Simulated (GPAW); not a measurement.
# NdMnAsO: which magnetic order is lowest, part 2 of 2

Wanted: the moments of NdMnAsO and the energy of each order that was tried.

GPAW 26.7.0; PBE with U = 6 eV on Nd f; plane waves with GPAW's PAW setups, scalar-relativistic.

So far. Step 2 (Order 1, typed as ferro ++++): After 35 cycles the largest moment stands at 3.65 μB.

## (3) Run 2 (antiferro +-+-)

An opposed order shows whether the pairs that it reverses prefer unlike signs.

File order2.py:

```python
import json
import numpy as np
from ase import Atoms
from ase.parallel import paropen, parprint
from gpaw import GPAW

atoms = Atoms(['Nd', 'Nd', 'Mn', 'Mn', 'As', 'As', 'O', 'O'],
    cell=[[4.158591, 0.0, 0.0],
         [0.0, 4.158591, 0.0],
         [0.0, 0.0, 9.159146]],
    scaled_positions=[[0.0, 0.5, 0.876176],
         [0.5, 0.0, 0.123824],
         [0.5, 0.5, 0.5],
         [0.0, 0.0, 0.5],
         [0.0, 0.5, 0.318588],
         [0.5, 0.0, 0.681412],
         [0.5, 0.5, 0.0],
         [0.0, 0.0, 0.0]],
    pbc=True,
    magmoms=[3.0, -3.0, 3.5, -3.5, 0.0, 0.0, 0.0, 0.0])
atoms.calc = GPAW(mode={'name': 'pw', 'ecut': 700},
    xc='PBE',
    kpts={'size': (8, 8, 4), 'gamma': True},
    occupations={'name': 'fermi-dirac', 'width': 0.1},
    convergence={'density': 1e-05, 'energy': 1e-05},
    maxiter=200,
    setups={'Nd': ':f,6.0'},
    txt='order2.txt')
e = atoms.get_potential_energy(force_consistent=True)
res = {'free_energy': e, 'energy_sigma0': atoms.get_potential_energy(), 'fermi_energy': atoms.calc.get_fermi_level()}
res['moments'] = atoms.get_magnetic_moments().tolist()
res['total'] = atoms.get_magnetic_moment()
parprint('site moments (muB):', np.round(res['moments'], 3))
parprint(f"total moment: {res['total']:.3f} muB")
parprint(f'free energy: {e:.6f} eV')
atoms.calc.write('order2.gpw')
with paropen('results.json', 'w') as f:
    json.dump(res, f)
```

Started as:

```console
$ OMP_NUM_THREADS=1 mpirun -n 4 gpaw python order2.py > order2.log
```

Log:

```text
site moments (muB): [ 2.948 -2.948  3.695 -3.695  0.004 -0.004 -0.006  0.006]
total moment: 0.000 muB
free energy: -62.781619 eV

--- order2.txt ---
Input parameters:
  mode=PW(ecut=700),
  convergence={'density': 1e-05, 'energy': 1e-05},
  kpts=MonkhorstPack(size=(8, 8, 4), gamma=True),
  maxiter=200,
  occupations=Occupations(name='fermi-dirac', width=0.1),
  setups={'Nd': ':f,6.0'},
  xc=XC(name='PBE')

Diagonalizing LCAO Hamiltonian
Converting LCAO to pw mode
    .---------.
   /|         |
  / |         |
 *Nd|         |
 |  |         |
 |  |         |
 |  |         |
 |  | Asn     |
 |  |         |
 Mns|         |
 |  |         |
 |  .---------.
 | /         /
 |/   Nd    /
 O---------*

Atoms  # Å, Bohr magnetons
|   | symbol |        x |        y |        z |    initial magnetic moments |
|---|--------|----------|----------|----------|-----------------------------|
| 0 |     Nd | 0.000000 | 2.079296 | 8.025024 | ( 0.0000,  0.0000,  3.0000) |
| 1 |     Nd | 2.079296 | 0.000000 | 1.134122 | ( 0.0000,  0.0000, -3.0000) |
| 2 |     Mn | 2.079296 | 2.079296 | 4.579573 | ( 0.0000,  0.0000,  3.5000) |
| 3 |     Mn | 0.000000 | 0.000000 | 4.579573 | ( 0.0000,  0.0000, -3.5000) |
| 4 |     As | 0.000000 | 2.079296 | 2.917994 | ( 0.0000,  0.0000,  0.0000) |
| 5 |     As | 2.079296 | 0.000000 | 6.241152 | ( 0.0000,  0.0000,  0.0000) |
| 6 |      O | 2.079296 | 2.079296 | 0.000000 | ( 0.0000,  0.0000,  0.0000) |
| 7 |      O | 0.000000 | 0.000000 | 0.000000 | ( 0.0000,  0.0000,  0.0000) |

Unit cell  # Å
| periodic |        x |        y |        z |  lengths |    angles |
|----------|----------|----------|----------|----------|-----------|
|      yes | 4.158591 | 0.000000 | 0.000000 | 4.158591 | 90.000000 |
|      yes | 0.000000 | 4.158591 | 0.000000 | 4.158591 | 90.000000 |
|      yes | 0.000000 | 0.000000 | 9.159146 | 9.159146 | 90.000000 |

Number of symmetries: 4

BZ-sampling:
  Number of BZ points: 256
  Number of IBZ points: 75

  Monkhorst-Pack size: [8, 8, 4]
  Monkhorst-Pack shift: [0.0625, 0.0625, 0.125]

Plane wave coefficients: 6736
Cutoff: 700.0 eV

Spin-components: 2 (collinear spins)
Bands:           52
Projectors:      48
Spin-degeneracy: 1
Datatype:        complex128

Parallelization:
  kpt:    4
  domain: 1
  band:   1

Density:
  Valence electrons: 80.0
  Components: 2
  Grid points: [27 27 56]
  Charge: 0.0  # |e|

Potential:
  Grid points: [27 27 56]

[... setups left out ...]
Reference energy: -713877.617001  # eV

eigensolver:
  PPCG
  Converge bands: occupied
  niter=2

density mixing:
  MSR1-Mixer
  Pratt-step length: 0.05
  Maximum mixing coefficient: 0.75
  Old densities: 10
  SVD Regularization: 0.005
  Good broyden scale: 1.0
  Trust region scale: 1.0
  Backstep threshold: 4.0
  History deletion threshold: 6.0
  Fourier metric: weight=20.0, sigma=0.015

occupation numbers:
  Fermi-Dirac:
    width: 0.1000  # eV

poisson solver:
  ecut: 5600.0  # eV

xc functional:
  name: PBE with 2 nearest neighbor stencil

convergence criteria:
- Maximum integral of absolute [dens]ity change: 1e-05 electrons / valence electron
- Maximum [total energy] change in last 3 cyles: 1e-05 eV / valence electron
- Maximum integral of absolute [eigenst]ate change: 4e-08 eV^2 / valence electron
maximum number of iterations: 200

SCF iterations
|iter     |      energy | eigst |  dens |  magmom |
|---------|-------------|-------|-------|---------|
|iter:   1|  -86.654688 | +0.81 |       |  +0.0000|
|iter:   2|  -62.511874 | +0.30 | -0.48 |  +0.0000|
|iter:   3|  -59.585139 | -0.03 | -0.70 |  +0.0000|
|iter:   4| -247.835510 | +1.84 | -0.74 |  +0.0002|
|iter:   5|  -47.077376 | +1.30 | -0.15 |  -0.0002|
|iter:   6|  -48.826496 | +0.94 | -0.72 |  -0.0022|
|iter:   7|  -57.500739 | +1.00 | -1.05 |  +0.0606|
|iter:   8|  -55.094276 | +0.29 | -0.76 |  +0.0249|
|iter:   9|  -57.767095 | -0.39 | -0.78 |  -0.0503|
|iter:  10|  -52.650315 | -0.98 | -0.70 |  +0.0024|
[... 20 iterations left out ...]
|iter:  31|  -62.773761c| -5.30 | -3.96 |  +0.0002|
|iter:  32|  -62.773797c| -5.13 | -4.16 |  -0.0001|
|iter:  33|  -62.773803c| -5.50 | -4.11 |  -0.0001|
|iter:  34|  -62.773809c| -5.84 | -4.26 |  -0.0001|
|iter:  35|  -62.773831c| -5.68 | -4.30 |  -0.0001|
|iter:  36|  -62.773837c| -5.96 | -4.48 |  -0.0000|
|iter:  37|  -62.773839c| -6.61 | -4.75 |  +0.0000|
|iter:  38|  -62.773839c| -7.01 | -4.88 |  +0.0000|
|iter:  39|  -62.773839c| -7.40 | -5.00c|  +0.0000|
|iter:  40|  -62.773839c| -7.54c| -5.12c|  +0.0000|

Converged in 40 steps
Energy contributions relative to reference atoms: (reference = -713877.617001)

Energy contributions:
  Kinetic:         -69.329046
  Coulomb:          47.912842
  Zero:              5.257155
  External:          0.000000
  Xc:              -46.607010
  Entropy:          -0.015559
  Spinorbit:         0.000000
  ----------------------------
  Free energy:     -62.781619
  Extrapolated:    -62.773839

dipole moment: (-60.431405, -60.431416, -51.422935)  # |e|*Ang

Total magnetic moment: (0.000000, 0.000000, 0.000010)

Local magnetic moments
|        x |        y |         z |
|----------|----------|-----------|
| 0.000000 | 0.000000 |  2.947571 |  # Nd   0
| 0.000000 | 0.000000 | -2.947559 |  # Nd   1
| 0.000000 | 0.000000 |  3.694554 |  # Mn   2
| 0.000000 | 0.000000 | -3.694573 |  # Mn   3
| 0.000000 | 0.000000 |  0.004445 |  # As   4
| 0.000000 | 0.000000 | -0.004442 |  # As   5
| 0.000000 | 0.000000 | -0.005621 |  # O    6
| 0.000000 | 0.000000 |  0.005625 |  # O    7

Fermi level: 7.817
Eigenvalues  # (at kpt = [0.000, 0.000, 0.000])
| band index |      eig [eV] | occ [0-1] |      eig [eV] | occ [0-1] |
|------------|---------------|-----------|---------------|-----------|
|          0 |       -73.516 |     1.000 |       -73.516 |     1.000 |
|        ... |               |           |               |           |
|         32 |         4.809 |     1.000 |         4.809 |     1.000 |
|         33 |         4.999 |     1.000 |         4.999 |     1.000 |
|         34 |         5.468 |     1.000 |         5.468 |     1.000 |
|         35 |         6.042 |     1.000 |         6.042 |     1.000 |
|         36 |         6.046 |     1.000 |         6.046 |     1.000 |
|         37 |         7.413 |     0.983 |         7.413 |     0.983 |
|         38 |         7.579 |     0.915 |         7.579 |     0.915 |
|         39 |         7.593 |     0.904 |         7.593 |     0.904 |
|         40 |         8.339 |     0.005 |         8.339 |     0.005 |
|         41 |         8.423 |     0.002 |         8.423 |     0.002 |
|         42 |         9.151 |     0.000 |         9.151 |     0.000 |
|         43 |         9.154 |     0.000 |         9.154 |     0.000 |
|         44 |         9.210 |     0.000 |         9.210 |     0.000 |
|         45 |         9.443 |     0.000 |         9.443 |     0.000 |
|         46 |         9.487 |     0.000 |         9.487 |     0.000 |
|         47 |         9.520 |     0.000 |         9.520 |     0.000 |
|        ... |               |           |               |           |
|         51 |        10.431 |     0.000 |        10.431 |     0.000 |

Gap: 0.542 eV
Transition (v -> c):
  (s=1, k=0, n=39, [0.00, 0.00, 0.00]) -> (s=1, k=72, n=40, [0.50, 0.50, 0.00])
Direct/indirect transitions are different
Direct gap: 0.746 eV
Transition at: (s=1, k=0, n=39, [0.00, 0.00, 0.00])
```

Run time: 17 min. Hardware: 4 MPI ranks of Arm Neoverse V2, shared host; peak memory 2.2 GiB.

Spin moment in the augmentation sphere by atom:

| atom | spin moment in the augmentation sphere (μB) |
| --- | --- |
| Nd1 | 2.95 |
| Nd2 | -2.95 |
| Mn3 | 3.69 |
| Mn4 | -3.69 |
| As5 | 0.00 |
| As6 | 0.00 |
| O7 | -0.01 |
| O8 | 0.01 |

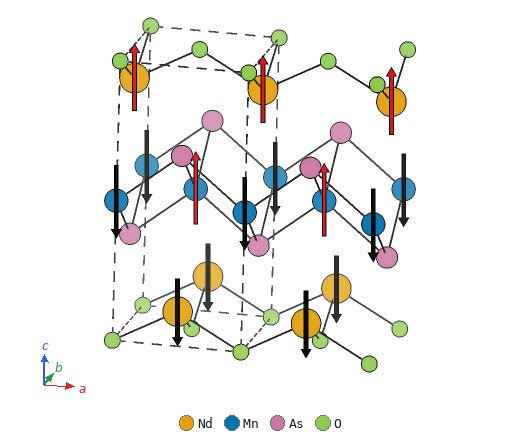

Spin moment in the augmentation sphere as arrows, the longest 3.69 μB. Up and down stand for the sign. Arrows give size and sign along the axis of quantisation, drawn up and down the page. The two directions have two colours. 2×1×1 cells are drawn. Some periodic images of atoms are drawn too.

Numbers from this step:

```
magnetization : 0 μB
final state   : antiferromagnetic
```

It lies 205 meV a seeded atom under the first start, and its largest moment is 3.69 μB against 3.65 μB.

## (4) Run 3 (no spin polarisation)

A run without seeds gives the energy of the state without moments.

nospin.py is the script of step 3 with these lines changed:

```diff
@@ -18,4 +18,3 @@
          [0.0, 0.0, 0.0]],
-    pbc=True,
-    magmoms=[3.0, -3.0, 3.5, -3.5, 0.0, 0.0, 0.0, 0.0])
+    pbc=True)
 atoms.calc = GPAW(mode={'name': 'pw', 'ecut': 700},
@@ -27,11 +26,7 @@
     setups={'Nd': ':f,6.0'},
-    txt='order2.txt')
+    txt='nospin.txt')
 e = atoms.get_potential_energy(force_consistent=True)
 res = {'free_energy': e, 'energy_sigma0': atoms.get_potential_energy(), 'fermi_energy': atoms.calc.get_fermi_level()}
-res['moments'] = atoms.get_magnetic_moments().tolist()
-res['total'] = atoms.get_magnetic_moment()
-parprint('site moments (muB):', np.round(res['moments'], 3))
-parprint(f"total moment: {res['total']:.3f} muB")
 parprint(f'free energy: {e:.6f} eV')
-atoms.calc.write('order2.gpw')
+atoms.calc.write('nospin.gpw')
 with paropen('results.json', 'w') as f:
```

Started as:

```console
$ OMP_NUM_THREADS=1 mpirun -n 4 gpaw python nospin.py > nospin.log
```

Log:

```text
free energy: -52.074233 eV

--- nospin.txt ---
Input parameters:
  mode=PW(ecut=700),
  convergence={'density': 1e-05, 'energy': 1e-05},
  kpts=MonkhorstPack(size=(8, 8, 4), gamma=True),
  maxiter=200,
  occupations=Occupations(name='fermi-dirac', width=0.1),
  setups={'Nd': ':f,6.0'},
  xc=XC(name='PBE')

Diagonalizing LCAO Hamiltonian
Converting LCAO to pw mode
    .---------.
   /|         |
  / |         |
[...]
|        ... |               |           |
|         29 |         5.140 |     2.000 |
|         30 |         5.603 |     2.000 |
|         31 |         5.613 |     2.000 |
|         32 |         5.764 |     2.000 |
[...]
|         42 |         7.921 |     0.005 |
|         43 |         8.262 |     0.000 |
|         44 |         9.133 |     0.000 |
|        ... |               |           |
|         51 |        10.281 |     0.000 |

No gap
No difference between direct/indirect transitions

[key lines of the parts left out:]
Free energy:     -52.074233
Converged in 79 steps
dipole moment: (-60.388268, -60.388268, -51.431337)  # |e|*Ang
Fermi level: 7.328
```

Run time: 11 min. Hardware: 4 MPI ranks; peak memory 1.5 GiB.

Read from the output:

- final state: non-magnetic (no spin polarisation)

It lies 2472 meV a seeded atom over the first start.

## (5) Energies of the orders

These are free energies at a smearing of 0.1 eV, so its entropy term is in the differences. They are divided by the number of seeded atoms, so that cells of unlike size compare.

Orders:

| start | final state | typed order kept | energy over the lowest (meV a seeded atom) | largest site moment (μB) | net moment (μB a primitive cell) | mesh matched | CPU time (s) |
| --- | --- | --- | --- | --- | --- | --- | --- |
| ferro ++++ | ferromagnetic | yes | 204.5 | 3.649 | 14.03 | yes | 2479 |
| antiferro +-+- | antiferromagnetic | yes | 0 | 3.695 | 0 | yes | 4166 |
| no spin polarisation | non-magnetic | - | 2677 | 0 | 0 | yes | 2525 |

## (6) Summary of results

| Item | Value |
| --- | --- |
| moments, largest by run | 3.65, 3.69, 0 μB |
| spread of the energies | 2677 meV a seeded atom |

**Reading.** No order can be named lowest. Under a U these runs may have ended in unlike orbital states: their energies lie far apart for exchange between like ions, or the runs differ in kind. The occupations were not compared, so the differences can't be taken as exchange energies. Open f shells have many stationary orbital fillings, so the state need not be the lowest, and spin-only moments miss the orbital part.

[Logs and program files are shortened in this print: banners, set-up blocks, solver, clock and traceback lines can be left out without a mark of their own.]

[Logs are printed without paths, hosts, clocks, repeated set-up lines and the standing remarks that a program may print on its own settings, such as how far it seeks lower states.]

[Hosts, paths, dates, database ids (printed as entryN), source tags and the programs' standing remarks are cut or masked in the printed files.]

[Where a cell is said to come from a database of computed structures, the database is the Materials Project.]
